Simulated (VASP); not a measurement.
# Run report: Li, geometry relaxation (part 1 of 2)

The run: geometry relaxation of Li (Im-3m, 1 atom in the cell). Method and program: Kohn-Sham DFT of a periodic cell, r2SCAN with rVV10, VASP PAW PBE potentials, recommended, no spin polarisation (VASP 6.6.1).

The structure derives from an entry of the Crystallography Open Database.

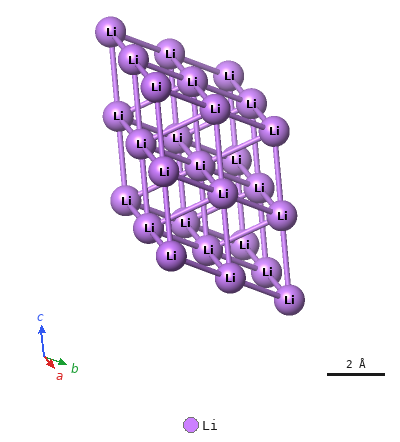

The starting structure (ball-and-stick view of the cell of the calculation, repeated 2 × 2 × 2, seen slightly off an axis). Near neighbours in the crystal (not all of them lie inside the picture): Li has 8 Li at 3.01 Å.

## INCAR
```
SYSTEM = Li
ALGO = Normal
BPARAM = 11.95
CPARAM = 0.0093
EDIFF = 1E-7
EDIFFG = -0.005
ENCUT = 600
IBRION = 2
ISIF = 3
ISMEAR = 0
IVDW_NL = 2
LASPH = .True.
LCHARG = .False.
LMIXTAU = .True.
LREAL = .False.
LUSE_VDW = .True.
LWAVE = .False.
METAGGA = R2SCAN
NELM = 60
NSW = 90
PREC = Accurate
SIGMA = 0.1
```

## KPOINTS
```
k-points
0
Gamma
  16 16 16
  0 0 0
```

## POSCAR
```
Li
1.0
   -1.7392550000      1.7392550000      1.7392550000
    1.7392550000     -1.7392550000      1.7392550000
    1.7392550000      1.7392550000     -1.7392550000
Li
1
Direct
    0.0000000000      0.0000000000      0.0000000000
```

Machine: 1 thread of Intel Xeon (Granite Rapids), 192 GiB of memory available, shared host.

Command:
```bash
cat potpaw_PBE.64/Li_sv/POTCAR > POTCAR
mpirun -np 1 vasp_std > vasp.out
```

## OSZICAR
```
N       E                     dE             d eps       ncg     rms          rms(c)
DAV:   1     0.528776661718E+00    0.52878E+00   -0.78019E+02  1455   0.460E+02
DAV:   2    -0.240334398566E+01   -0.29321E+01   -0.27767E+01  2020   0.684E+01
DAV:   3    -0.256935412483E+01   -0.16601E+00   -0.16528E+00  1855   0.119E+01
DAV:   4    -0.257331049386E+01   -0.39564E-02   -0.39530E-02  1845   0.182E+00
DAV:   5    -0.257337332974E+01   -0.62836E-04   -0.62836E-04  1945   0.192E-01    0.116E-01
DAV:   6    -0.217376008724E+01    0.39961E+00   -0.15226E-01  1760   0.297E+00    0.331E-01
DAV:   7    -0.218338733320E+01   -0.96272E-02   -0.12508E-02  1715   0.165E+00    0.269E-01
DAV:   8    -0.225302375855E+01   -0.69636E-01   -0.38932E-02  1490   0.216E+00    0.292E-02
DAV:   9    -0.230360244843E+01   -0.50579E-01   -0.29072E-02  1670   0.287E+00    0.267E-02
DAV:  10    -0.229415072074E+01    0.94517E-02   -0.12507E-02  1450   0.203E+00    0.440E-02
DAV:  11    -0.229783396515E+01   -0.36832E-02   -0.31743E-03  1450   0.991E-01    0.687E-03
DAV:  12    -0.229785223931E+01   -0.18274E-04   -0.69392E-04  1625   0.476E-01    0.896E-03
DAV:  13    -0.229803340011E+01   -0.18116E-03   -0.99040E-05  1505   0.169E-01    0.835E-03
DAV:  14    -0.229802613350E+01    0.72666E-05   -0.20577E-06  2150   0.183E-02    0.898E-03
DAV:  15    -0.229798066275E+01    0.45471E-04   -0.16501E-05  1450   0.592E-02    0.796E-03
DAV:  16    -0.229798270619E+01   -0.20434E-05   -0.47089E-07  2240   0.772E-03    0.757E-03
DAV:  17    -0.229800431740E+01   -0.21611E-04   -0.23907E-06  1575   0.131E-02    0.718E-03
DAV:  18    -0.229801800110E+01   -0.13684E-04   -0.30160E-06  1550   0.270E-02    0.780E-03
DAV:  19    -0.229801205203E+01    0.59491E-05   -0.12783E-07  1675   0.529E-03    0.799E-03
DAV:  20    -0.229801311749E+01   -0.10655E-05   -0.78925E-09   840   0.116E-03    0.792E-03
DAV:  21    -0.229803988616E+01   -0.26769E-04   -0.24979E-06  1530   0.134E-02    0.717E-03
DAV:  22    -0.229804019022E+01   -0.30406E-06   -0.45833E-08  1955   0.263E-03    0.711E-03
DAV:  23    -0.229805999418E+01   -0.19804E-04   -0.17502E-06  1530   0.109E-02    0.647E-03
DAV:  24    -0.229812770102E+01   -0.67707E-04   -0.19496E-05  1555   0.382E-02    0.418E-03
DAV:  25    -0.229815172054E+01   -0.24020E-04   -0.43233E-06  1730   0.174E-02    0.298E-03
DAV:  26    -0.229815824473E+01   -0.65242E-05   -0.47832E-07  1655   0.634E-03    0.251E-03
DAV:  27    -0.229817365588E+01   -0.15411E-04   -0.10729E-06  1610   0.927E-03    0.170E-03
DAV:  28    -0.229818697944E+01   -0.13324E-04   -0.89340E-07  1595   0.822E-03    0.947E-04
DAV:  29    -0.229819396483E+01   -0.69854E-05   -0.27340E-07  1655   0.474E-03    0.499E-04
DAV:  30    -0.229819811242E+01   -0.41476E-05   -0.10189E-07  1670   0.268E-03    0.228E-04
DAV:  31    -0.229820049169E+01   -0.23793E-05   -0.35494E-08  1465   0.173E-03    0.911E-05
DAV:  32    -0.229820146127E+01   -0.96958E-06   -0.64220E-09   765   0.861E-04    0.910E-06
DAV:  33    -0.229820115294E+01    0.30833E-06   -0.12469E-09   730   0.380E-04    0.217E-05
DAV:  34    -0.229820137734E+01   -0.22440E-06   -0.93142E-10   740   0.253E-04    0.120E-05
DAV:  35    -0.229820144955E+01   -0.72204E-07   -0.43233E-10   730   0.157E-04
   1 F= -.22982014E+01 E0= -.22968288E+01  d E =-.229820E+01
       N       E                     dE             d eps       ncg     rms          rms(c)
DAV:   1    -0.229835708462E+01   -0.15571E-03   -0.12371E-03  1860   0.400E-01    0.752E-02
DAV:   2    -0.229833541368E+01    0.21671E-04   -0.21684E-04  1600   0.165E-01    0.522E-02
DAV:   3    -0.229853910197E+01   -0.20369E-03   -0.17932E-04  1450   0.192E-01    0.178E-02
DAV:   4    -0.229826618860E+01    0.27291E-03   -0.18750E-04  1450   0.234E-01    0.841E-03
DAV:   5    -0.229825937613E+01    0.68125E-05   -0.17660E-05  1450   0.640E-02    0.432E-03
DAV:   6    -0.229827489589E+01   -0.15520E-04   -0.88418E-07  1700   0.138E-02    0.537E-03
DAV:   7    -0.229822415434E+01    0.50742E-04   -0.17563E-05  1625   0.449E-02    0.348E-03
DAV:   8    -0.229823337611E+01   -0.92218E-05   -0.29105E-07  1710   0.776E-03    0.357E-03
DAV:   9    -0.229823452349E+01   -0.11474E-05   -0.40524E-09  1510   0.116E-03    0.356E-03
DAV:  10    -0.229819747253E+01    0.37051E-04   -0.54875E-06  1540   0.211E-02    0.233E-03
DAV:  11    -0.229814309963E+01    0.54373E-04   -0.16549E-05  1555   0.348E-02    0.505E-04
DAV:  12    -0.229814585255E+01   -0.27529E-05   -0.17169E-07  1650   0.604E-03    0.341E-04
DAV:  13    -0.229814800923E+01   -0.21567E-05   -0.76461E-09  1220   0.153E-03    0.347E-04
DAV:  14    -0.229814074905E+01    0.72602E-05   -0.20528E-07  1535   0.360E-03    0.235E-04
DAV:  15    -0.229814189456E+01   -0.11455E-05   -0.23362E-08  1325   0.257E-03    0.826E-05
DAV:  16    -0.229814312269E+01   -0.12281E-05   -0.68190E-09   725   0.822E-04    0.681E-05
DAV:  17    -0.229814781805E+01   -0.46954E-05   -0.96632E-08  1560   0.253E-03    0.871E-05
DAV:  18    -0.229814901246E+01   -0.11944E-05   -0.24164E-08  1310   0.191E-03    0.145E-05
DAV:  19    -0.229814827284E+01    0.73963E-06   -0.18276E-09   740   0.612E-04    0.967E-06
DAV:  20    -0.229814820226E+01    0.70581E-07   -0.29196E-10   730   0.175E-04
   2 F= -.22981482E+01 E0= -.22967785E+01  d E =0.532473E-04
       N       E                     dE             d eps       ncg     rms          rms(c)
DAV:   1    -0.229851709376E+01   -0.36882E-03   -0.69017E-03  1870   0.938E-01    0.178E-01
DAV:   2    -0.229840081982E+01    0.11627E-03   -0.11693E-03  1580   0.386E-01    0.122E-01
DAV:   3    -0.229912936855E+01   -0.72855E-03   -0.60032E-04  1450   0.374E-01    0.340E-02
DAV:   4    -0.229826472411E+01    0.86464E-03   -0.85540E-04  1450   0.475E-01    0.155E-02
DAV:   5    -0.229815119858E+01    0.11353E-03   -0.12707E-04  1450   0.181E-01    0.583E-03
DAV:   6    -0.229815709083E+01   -0.58922E-05   -0.49734E-06  2210   0.218E-02    0.729E-03
DAV:   7    -0.229816354655E+01   -0.64557E-05   -0.13544E-06  1495   0.172E-02    0.757E-03
DAV:   8    -0.229812875667E+01    0.34790E-04   -0.30753E-06  1580   0.277E-02    0.805E-03
DAV:   9    -0.229813967302E+01   -0.10916E-04   -0.10707E-06  2010   0.151E-02    0.853E-03
DAV:  10    -0.229813660520E+01    0.30678E-05   -0.14684E-07  1780   0.361E-03    0.852E-03
DAV:  11    -0.229812307153E+01    0.13534E-04   -0.85349E-07  1560   0.762E-03    0.805E-03
DAV:  12    -0.229807150917E+01    0.51562E-04   -0.10473E-05  1545   0.272E-02    0.625E-03
DAV:  13    -0.229802499461E+01    0.46515E-04   -0.94462E-06  1590   0.239E-02    0.460E-03
DAV:  14    -0.229794086044E+01    0.84134E-04   -0.24484E-05  1540   0.403E-02    0.190E-03
DAV:  15    -0.229790441665E+01    0.36444E-04   -0.54124E-06  1775   0.188E-02    0.525E-04
DAV:  16    -0.229790190539E+01    0.25113E-05   -0.16753E-07  1795   0.474E-03    0.262E-04
DAV:  17    -0.229790458306E+01   -0.26777E-05   -0.14022E-08  1250   0.198E-03    0.305E-04
DAV:  18    -0.229789707762E+01    0.75054E-05   -0.13821E-07  1570   0.302E-03    0.994E-05
DAV:  19    -0.229789582118E+01    0.12564E-05   -0.92602E-09   835   0.116E-03    0.453E-05
DAV:  20    -0.229789545370E+01    0.36748E-06   -0.38298E-09   725   0.523E-04    0.367E-05
DAV:  21    -0.229789438932E+01    0.10644E-05   -0.51433E-09   725   0.536E-04    0.795E-06
DAV:  22    -0.229789419273E+01    0.19659E-06   -0.22488E-09   725   0.329E-04    0.460E-06
DAV:  23    -0.229789395741E+01    0.23532E-06   -0.16413E-09   725   0.232E-04    0.447E-06
DAV:  24    -0.229789361073E+01    0.34668E-06   -0.11919E-09   725   0.227E-04    0.781E-06
DAV:  25    -0.229789357696E+01    0.33770E-07   -0.51684E-10   725   0.150E-04
   3 F= -.22978936E+01 E0= -.22965290E+01  d E =0.307873E-03
       N       E                     dE             d eps       ncg     rms          rms(c)
DAV:   1    -0.229891144982E+01   -0.10178E-02   -0.28685E-02  1895   0.191E+00    0.361E-01
DAV:   2    -0.229824036894E+01    0.67108E-03   -0.49003E-03  1525   0.789E-01    0.247E-01
DAV:   3    -0.229982912403E+01   -0.15888E-02   -0.17466E-03  1450   0.647E-01    0.667E-02
DAV:   4    -0.229817536079E+01    0.16538E-02   -0.26994E-03  1450   0.860E-01    0.270E-02
DAV:   5    -0.229768478138E+01    0.49058E-03   -0.54780E-04  1450   0.387E-01    0.610E-03
DAV:   6    -0.229764233111E+01    0.42450E-04   -0.19244E-05  2005   0.385E-02    0.825E-03
DAV:   7    -0.229761268777E+01    0.29643E-04   -0.33775E-06  1595   0.211E-02    0.755E-03
DAV:   8    -0.229731900475E+01    0.29368E-03   -0.65156E-05  1570   0.988E-02    0.281E-03
DAV:   9    -0.229725165993E+01    0.67345E-04   -0.71653E-06  1880   0.419E-02    0.566E-03
DAV:  10    -0.229734021138E+01   -0.88551E-04   -0.23060E-06  1470   0.201E-02    0.190E-03
DAV:  11    -0.229740227292E+01   -0.62062E-04   -0.28820E-06  1595   0.219E-02    0.126E-03
DAV:  12    -0.229739660661E+01    0.56663E-05   -0.87824E-08  1510   0.445E-03    0.106E-03
DAV:  13    -0.229738302081E+01    0.13586E-04   -0.76258E-08  1485   0.334E-03    0.477E-04
DAV:  14    -0.229737525831E+01    0.77625E-05   -0.36354E-08  1500   0.208E-03    0.128E-04
DAV:  15    -0.229737308277E+01    0.21755E-05   -0.33055E-09   740   0.730E-04    0.935E-06
DAV:  16    -0.229737295073E+01    0.13205E-06   -0.71290E-10   725   0.276E-04    0.293E-06
DAV:  17    -0.229737299616E+01   -0.45431E-07   -0.19989E-10   725   0.134E-04
   4 F= -.22973730E+01 E0= -.22960116E+01  d E =0.828453E-03
       N       E                     dE             d eps       ncg     rms          rms(c)
DAV:   1    -0.229759036283E+01   -0.21741E-03   -0.59396E-03  1830   0.883E-01    0.164E-01
DAV:   2    -0.229760874136E+01   -0.18379E-04   -0.13981E-03  1695   0.399E-01    0.119E-01
DAV:   3    -0.229880119838E+01   -0.11925E-02   -0.12059E-03  1450   0.618E-01    0.488E-02
DAV:   4    -0.229786919797E+01    0.93200E-03   -0.16931E-03  1450   0.697E-01    0.165E-02
DAV:   5    -0.229757184770E+01    0.29735E-03   -0.14872E-04  1450   0.186E-01    0.342E-03
DAV:   6    -0.229757085073E+01    0.99697E-06   -0.19254E-06  2020   0.190E-02    0.389E-03
DAV:   7    -0.229757861475E+01   -0.77640E-05   -0.11317E-07  1480   0.468E-03    0.367E-03
DAV:   8    -0.229745465271E+01    0.12396E-03   -0.10786E-05  1590   0.278E-02    0.525E-03
DAV:   9    -0.229736827896E+01    0.86374E-04   -0.10534E-05  1450   0.538E-02    0.922E-03
DAV:  10    -0.229741045617E+01   -0.42177E-04   -0.10380E-06  1500   0.149E-02    0.916E-03
DAV:  11    -0.229746701747E+01   -0.56561E-04   -0.27346E-06  1600   0.169E-02    0.685E-03
DAV:  12    -0.229747975172E+01   -0.12734E-04   -0.23043E-07  1695   0.509E-03    0.634E-03
DAV:  13    -0.229752120559E+01   -0.41454E-04   -0.14449E-06  1535   0.103E-02    0.476E-03
DAV:  14    -0.229760747012E+01   -0.86265E-04   -0.70956E-06  1565   0.233E-02    0.167E-03
DAV:  15    -0.229763195482E+01   -0.24485E-04   -0.89136E-07  1655   0.779E-03    0.752E-04
DAV:  16    -0.229764585809E+01   -0.13903E-04   -0.27293E-07  1620   0.422E-03    0.250E-04
DAV:  17    -0.229765212146E+01   -0.62634E-05   -0.58790E-08  1725   0.214E-03    0.476E-05
DAV:  18    -0.229765352555E+01   -0.14041E-05   -0.41431E-09   745   0.725E-04    0.286E-05
DAV:  19    -0.229765281726E+01    0.70829E-06   -0.18265E-09   725   0.633E-04    0.687E-06
DAV:  20    -0.229765274535E+01    0.71910E-07   -0.15952E-10   725   0.157E-04
   5 F= -.22976527E+01 E0= -.22962902E+01  d E =0.548704E-03
```

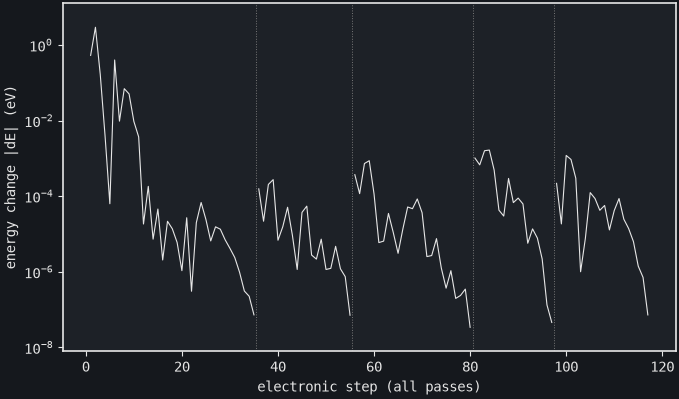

Convergence of the self-consistent field: energy change |dE| against the electronic step. Each stretch between dotted lines is the SCF of one geometry step of a relaxation. The 5 ionic steps take 17 to 35 electronic steps each. The density is held fixed in the first few steps, and dE rises again when its update begins.

## Parts of OUTCAR
```
SYSTEM = Li
   BPARAM = 11.95
   EDIFF = 1E-7
   EDIFFG = -0.005
   ENCUT = 600
   IBRION = 2
   ISIF = 3
   ISMEAR = 0
   IVDW_NL = 2
   LASPH = .True.
   LREAL = .False.
   METAGGA = R2SCAN
   NELM = 60
   NSW = 90
   PREC = Accurate

 ion  position               nearest neighbor table
   1  0.000  0.000  0.000-

  LATTYP: Found a body centered cubic cell.
 ALAT       =     3.4785100000

  Lattice vectors:

 A1 = (  -1.7392550000,   1.7392550000,   1.7392550000)
 A2 = (   1.7392550000,  -1.7392550000,   1.7392550000)
 A3 = (   1.7392550000,   1.7392550000,  -1.7392550000)

Analysis of symmetry for initial positions (statically):
=====================================================================
 Subroutine PRICEL returns:
 Original cell was already a primitive cell.

 Routine SETGRP: Setting up the symmetry group for a
 body centered cubic supercell.

 Subroutine GETGRP returns: Found 48 space group operations
 (whereof 48 operations were pure point group operations)
 out of a pool of 48 trial point group operations.

The static configuration has the point symmetry O_h .

Analysis of symmetry for dynamics (positions and initial velocities):
=====================================================================
 Subroutine PRICEL returns:
 Original cell was already a primitive cell.

 Routine SETGRP: Setting up the symmetry group for a
 body centered cubic supercell.

 Subroutine GETGRP returns: Found 48 space group operations
 (whereof 48 operations were pure point group operations)
 out of a pool of 48 trial point group operations.

The dynamic configuration has the point symmetry O_h .

 Subroutine INISYM returns: Found 48 space group operations
 (whereof 48 operations are pure point group operations),
 and found     1 'primitive' translations

----------------------------------------------------------------------------------------

                                     Primitive cell

  volume of cell :      21.0450

  direct lattice vectors                    reciprocal lattice vectors
    -1.739255000  1.739255000  1.739255000     0.000000000  0.287479409  0.287479409
     1.739255000 -1.739255000  1.739255000     0.287479409  0.000000000  0.287479409
     1.739255000  1.739255000 -1.739255000     0.287479409  0.287479409  0.000000000

  length of vectors
     3.012478027  3.012478027  3.012478027     0.406557280  0.406557280  0.406557280

  position of ions in fractional coordinates (direct lattice)
     0.000000000  0.000000000  0.000000000

  ion indices of the primitive-cell ions
   primitive index   ion index
                 1           1

----------------------------------------------------------------------------------------

 KPOINTS: k-points

Automatic generation of k-mesh.
 Grid dimensions read from file:
 generate k-points for:   16   16   16

 Generating k-lattice:

  Cartesian coordinates                     Fractional coordinates (reciprocal lattice)
     0.000000000  0.017967463  0.017967463     0.062500000  0.000000000  0.000000000
     0.017967463  0.000000000  0.017967463     0.000000000  0.062500000  0.000000000
     0.017967463  0.017967463  0.000000000     0.000000000  0.000000000  0.062500000

  Length of vectors
     0.025409830  0.025409830  0.025409830

  Shift w.r.t. Gamma in fractional coordinates (k-lattice)
     0.000000000  0.000000000  0.000000000

 Subroutine IBZKPT returns following result:
 ===========================================

 Found    145 irreducible k-points:

 Following reciprocal coordinates:
            Coordinates               Weight
  0.000000  0.000000  0.000000      1.000000
  0.062500  0.000000  0.000000     12.000000
  0.125000  0.000000  0.000000     12.000000
  0.187500  0.000000  0.000000     12.000000
  0.250000  0.000000  0.000000     12.000000
  0.312500  0.000000  0.000000     12.000000
  0.375000  0.000000  0.000000     12.000000
  0.437500  0.000000  0.000000     12.000000
  0.500000  0.000000  0.000000      6.000000
  0.062500  0.062500  0.000000     24.000000
  0.125000  0.062500  0.000000     48.000000
  0.187500  0.062500  0.000000     48.000000
  0.250000  0.062500  0.000000     48.000000
  0.312500  0.062500 -0.000000     48.000000
  0.375000  0.062500  0.000000     48.000000
  0.437500  0.062500  0.000000     48.000000
  0.125000  0.125000  0.000000     24.000000
  0.187500  0.125000  0.000000     48.000000
  0.250000  0.125000  0.000000     48.000000
  0.312500  0.125000 -0.000000     48.000000
  0.375000  0.125000  0.000000     48.000000
  0.437500  0.125000 -0.000000     24.000000
  0.187500  0.187500  0.000000     24.000000
  0.250000  0.187500 -0.000000     48.000000
 [... further k-points ...]
```

Time and hardware: the VASP run behind this took 3.9 min on one MPI rank of Intel Xeon 6975P-C (Granite Rapids). The machine was shared with other jobs, which can slow a run.
